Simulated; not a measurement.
# C3H10Si2: reading failed and doubtful runs

3 inputs were typed for C3H10Si2. Each is run as it stands; the log then has to tell whether the result can be used.

The runs use an electronic-structure code, Gaussian basis; the settings change from run to run.

### Step 1. The molecule

The structure was relaxed beforehand with PBE0-D4 in a triple-zeta def2 set.

SMILES `C=C([SiH3])[SiH2]C`, 15 atoms, charge 0, spin multiplicity 1.

Atoms are counted from 1 here; the program's logs count them from 0.

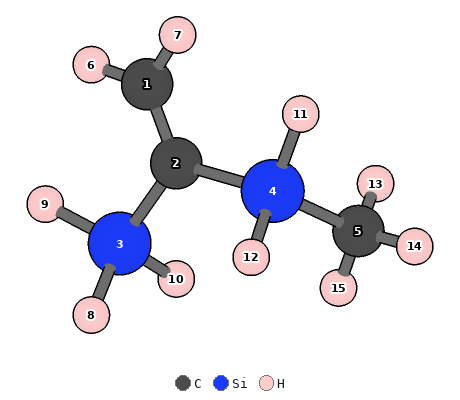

The structure; carbon dark grey, silicon blue, hydrogen pink; atoms are numbered from 1 in the order of the file.

### Step 2. Input 1

in.yaml reads:

```yaml
crystal:
  periodic: [false, false, false]
  atoms:
    - {symbol: C, position_ang: [-0.022392, 1.874196, 3.684095]}
    - {symbol: C, position_ang: [-0.645521, 0.678020, 1.414896]}
    - {symbol: Si, position_ang: [-3.407627, 1.095131, -0.283679]}
    - {symbol: Si, position_ang: [1.640971, -1.880867, 0.553399]}
    - {symbol: C, position_ang: [2.712737, -1.157681, -2.741390]}
    - {symbol: H, position_ang: [-1.762956, 3.165325, 4.248058]}
    - {symbol: H, position_ang: [1.584062, 1.896771, 4.596852]}
    - {symbol: H, position_ang: [-5.270154, -1.649902, -0.403731]}
    - {symbol: H, position_ang: [-5.404269, 3.307262, 0.978586]}
    - {symbol: H, position_ang: [-2.872725, 1.778025, -3.153940]}
    - {symbol: H, position_ang: [3.990746, -1.641646, 2.217502]}
    - {symbol: H, position_ang: [0.495220, -4.392775, 0.443644]}
    - {symbol: H, position_ang: [3.872028, 0.467895, -3.007787]}
    - {symbol: H, position_ang: [4.265034, -2.621500, -3.648600]}
    - {symbol: H, position_ang: [1.309743, -1.110978, -4.214469]}
basis:
  gaussian: {orbitals: def2-mTZVPP, fitting: {mean_field: cc-pVTZ-jkfit}, final_grid: {core_spheres: 5, valence_spheres: 4, degree: 11}}
magnetization: {spin_polarized: true, initial_magnetization: 2}
hamiltonian: {xc: {name: PBE0-DH}}
accuracy: high
output: {forces: true}
```

Launch:

```console
dft run in.yaml --threads 4 --pin off --events-out ev --progress --plain --max-ram 10444MiB
```

Output:

```text
Functional definition: PBE0-DH
  name "PBE0-DH"
  cite "Brémond & Adamo, J. Chem. Phys. 135, 024106 (2011) doi:10.1063/1.3604569"
  cite "Perdew, Burke & Ernzerhof, Phys. Rev. Lett. 77, 3865 (1996) doi:10.1103/PhysRevLett.77.3865"
  parameter a = 1/2
  parameter c = 1/8
  exchange = (1 - a)*pbe_x + a*exact_x
  correlation = (1 - c)*pbe_c + c*(mp2_os + mp2_ss)
779 factors; integrals over basis functions are off by at most 3.6e-1 eV
mean field evaluation 1: about -18947.0003 eV, gradient 2.5e1 eV
mean field evaluation 2: about -18947.0025 eV, gradient 2.5e1 eV
mean field evaluation 4: about -18941.0943 eV, gradient 3.9e1 eV
mean field evaluation 8: about -18959.7170 eV, gradient 5.6e0 eV
mean field evaluation 16: about -18964.9195 eV, gradient 2.3e-1 eV
mean field evaluation 32: about -18964.9380 eV, gradient 2.7e-2 eV
mean field evaluation 64: about -18950.3831 eV, gradient 2.5e1 eV
mean field evaluation 96: about -18959.2518 eV, gradient 8.8e0 eV
mean field evaluation 128: about -18961.7849 eV, gradient 1.1e1 eV
mean field evaluation 160: about -18965.2629 eV, gradient 6.0e-1 eV
mean field evaluation 192: about -18965.0342 eV, gradient 1.2e-1 eV
mean field evaluation 224: about -18928.5322 eV, gradient 3.5e1 eV
mean field -18965.27016799 eV, -696.9608235519 hartree, gradient 1.8e-8 eV, S^2 9.181313; 12 other end points of the search recorded, 0 dependent functions left out
13 core orbitals not correlated: weight in the atoms' cores, before any rotation towards them, 1.000 or more for the frozen orbitals, at most 0.000 for the correlated occupied ones
reference -18965.27017001 eV, -696.9608236259 hartree; 16, 14 occupied and 132, 134 virtual orbitals, 779 factors
second order -12.49107511 eV of doubles, -0.00000000 eV of singles
the calculation of the forces begins
Total energy: -18966.83155439 eV, -697.0182034438 hartree
Atom 0 at    -0.022392     1.874196     3.684095 Å, force     0.933501     0.155393     0.502628 eV/Å
Atom 1 at    -0.645521     0.678020     1.414896 Å, force    -0.285099     0.476803     0.441748 eV/Å
Atom 2 at    -3.407627     1.095131    -0.283679 Å, force     0.632313    -0.173429     0.002965 eV/Å
Atom 3 at     1.640971    -1.880867     0.553399 Å, force     0.190127    -0.567371    -0.221132 eV/Å
Atom 4 at     2.712737    -1.157681    -2.741390 Å, force     0.255680     1.105317    -1.555171 eV/Å
Atom 5 at    -1.762956     3.165325     4.248058 Å, force     0.929536    -0.643316    -0.249809 eV/Å
Atom 6 at     1.584062     1.896771     4.596852 Å, force    -2.143786     0.015932    -1.161432 eV/Å
Atom 7 at    -5.270154    -1.649902    -0.403731 Å, force     0.098722     0.156852     0.012365 eV/Å
Atom 8 at    -5.404269     3.307262     0.978586 Å, force     0.072697    -0.049654    -0.030231 eV/Å
Atom 9 at    -2.872725     1.778025    -3.153940 Å, force    -0.083340    -0.079218     0.445326 eV/Å
Atom 10 at     3.990746    -1.641646     2.217502 Å, force    -0.490715    -0.028702    -0.300231 eV/Å
Atom 11 at     0.495220    -4.392775     0.443644 Å, force     0.341411     0.834359     0.055230 eV/Å
Atom 12 at     3.872028     0.467895    -3.007787 Å, force    -1.264945    -1.646712     0.296551 eV/Å
Atom 13 at     4.265034    -2.621500    -3.648600 Å, force    -0.508167     0.439335     0.332816 eV/Å
Atom 14 at     1.309743    -1.110978    -4.214469 Å, force     1.322064     0.004413     1.428377 eV/Å
Dipole moment:    -0.701568     0.211857     0.047362 e Å
```

It took 52 s on 4 threads of Arm Neoverse V2, shared host.

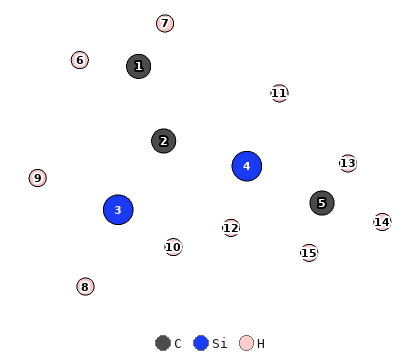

The geometry of this input.

What is wrong: The run converged, but a converged run isn't a right one. The coordinates are in bohr but typed as ångström. The shortest distance is 1.85 Å (C1–H7), against 1.09 Å in the relaxed molecule. It also asks for charge 0 and multiplicity 3, another species or state than the molecule above. Its energy is no property of the relaxed molecule. Fix: take the coordinates from the file in ångström, and set charge and spin to those of the species named.

### Step 3. Input 2

in.yaml reads:

```yaml
crystal:
  periodic: [true, true, true]
  atoms:
    - {symbol: C, position_ang: [-0.136311, 1.304326, 2.285938]}
    - {symbol: C, position_ang: [-0.449707, 0.372531, 0.933934]}
    - {symbol: Si, position_ang: [-2.439757, 0.701423, -0.233046]}
    - {symbol: Si, position_ang: [1.112211, -1.223970, 0.248506]}
    - {symbol: C, position_ang: [1.881742, -0.788310, -1.915783]}
    - {symbol: H, position_ang: [-1.001175, 2.254684, 2.736176]}
    - {symbol: H, position_ang: [1.004184, 1.161142, 3.015838]}
    - {symbol: H, position_ang: [-3.431417, -0.871717, -0.295778]}
    - {symbol: H, position_ang: [-3.440412, 2.031148, 0.598005]}
    - {symbol: H, position_ang: [-2.095845, 1.207146, -1.991406]}
    - {symbol: H, position_ang: [2.523740, -1.204483, 1.464963]}
    - {symbol: H, position_ang: [0.321567, -2.911184, 0.285368]}
    - {symbol: H, position_ang: [2.468283, 0.443122, -1.982872]}
    - {symbol: H, position_ang: [2.801824, -1.722342, -2.298300]}
    - {symbol: H, position_ang: [0.853948, -0.817018, -2.815045]}
basis:
  gaussian: {orbitals: aug-pcseg-2, nuclear_model: gaussian}
hamiltonian: {xc: {name: wB97M-V}}
output: {forces: true}
```

The command is unchanged.

Output:

```text
Error: YAML parse error: error: line 2 column 3: crystal: missing field `lattice` (a structure is typed as `lattice` and `atoms`, a molecule's as `atoms` in Å alone, or read from a run's directory, `checkpoint`)
 --> <input>:2:3
  |
1 | crystal:
2 |   periodic: [true, true, true]
  |   ^ crystal: missing field `lattice` (a structure is typed as `lattice` and `atoms`, a molecule's as `atoms` in Å alone, or read from a run's directory, `checkpoint`)
3 |   atoms:
4 |     - {symbol: C, position_ang: [-0.136311, 1.304326, 2.285938]}
  |
```

Wall time 0.05 s (4 threads of Arm Neoverse V2, shared host).

**Diagnosis.** The program refused the input. The molecule is marked periodic without a cell. Its coordinates are also moved off the relaxed structure (shortest distance 1.36 Å, against 1.09 Å), and have to be restored too. Fix: set periodic to false, or give a lattice.

### Step 4. Input 3

in.yaml reads:

```yaml
crystal:
  periodic: [false, false, false]
  atoms:
    - {symbol: C, position_ang: [-0.109049, 1.043461, 1.828750]}
    - {symbol: C, position_ang: [-0.359766, 0.298025, 0.747147]}
    - {symbol: Si, position_ang: [-1.951805, 0.561138, -0.186437]}
    - {symbol: Si, position_ang: [0.889769, -0.979176, 0.198805]}
    - {symbol: C, position_ang: [1.505394, -0.630648, -1.532626]}
    - {symbol: H, position_ang: [-0.800940, 1.803747, 2.188941]}
    - {symbol: H, position_ang: [0.803347, 0.928913, 2.412670]}
    - {symbol: H, position_ang: [-2.745134, -0.697373, -0.236623]}
    - {symbol: H, position_ang: [-2.752330, 1.624919, 0.478404]}
    - {symbol: H, position_ang: [-1.676676, 0.965717, -1.593124]}
    - {symbol: H, position_ang: [2.018992, -0.963586, 1.171970]}
    - {symbol: H, position_ang: [0.257254, -2.328947, 0.228295]}
    - {symbol: H, position_ang: [1.974626, 0.354498, -1.586298]}
    - {symbol: H, position_ang: [2.241459, -1.377873, -1.838640]}
    - {symbol: H, position_ang: [0.683158, -0.653614, -2.252036]}
basis:
  gaussian: {orbitals: def2-mTZVPP, nuclear_model: gaussian}
hamiltonian: {xc: {name: PBE0}, dispersion: d2}
accuracy: high
```

Launched as before.

Output:

```text
Error: YAML parse error: error: line 21 column 45: hamiltonian.dispersion: `d2` is not `none`, `rvv10`, `d3bj`, `d3bjatm`, `d4` or a map `{method: …, s8: …, a1: …, a2_bohr: …}` (numbers without units, a2 in bohr) or `{method: …, functional: …}`
  --> <input>:21:45
   |
19 | basis:
20 |   gaussian: {orbitals: def2-mTZVPP, nuclear_model: gaussian}
21 | hamiltonian: {xc: {name: PBE0}, dispersion: d2}
   |                                             ^ hamiltonian.dispersion: `d2` is not `none`, `rvv10`, `d3bj`, `d3bjatm`, `d4` or a map `{method: …, s8: …, a1: …, a2_bohr: …}` (numbers without units, a2 in bohr) or `{method: …, functional: …}`
22 | accuracy: high
   |
```

It took 0.05 s on 4 threads of Arm Neoverse V2, shared host.

What is wrong: The program refused the input. d2 isn't among the dispersion terms that the program offers. To mend it, name d3bj, d3bjatm, d4 or rvv10, or leave the key out.

### Step 5. Summary

```tsv
input	level	ended	cause	time
1	PBE0-DH/def2-mTZVPP	converged	the coordinates are in bohr but typed as ångström	52 s
2	wB97M-V/aug-pcseg-2	refused	the molecule is marked periodic without a cell	0.05 s
3	PBE0/def2-mTZVPP	refused	d2 isn't among the dispersion terms that the program offers	0.05 s
```

**Reading.** 1 converged, 2 refused. A refusal costs next to no computing time. The dangerous case is the input that converges on a wrong geometry, charge, spin, basis or grid: often only a look at the input shows it.
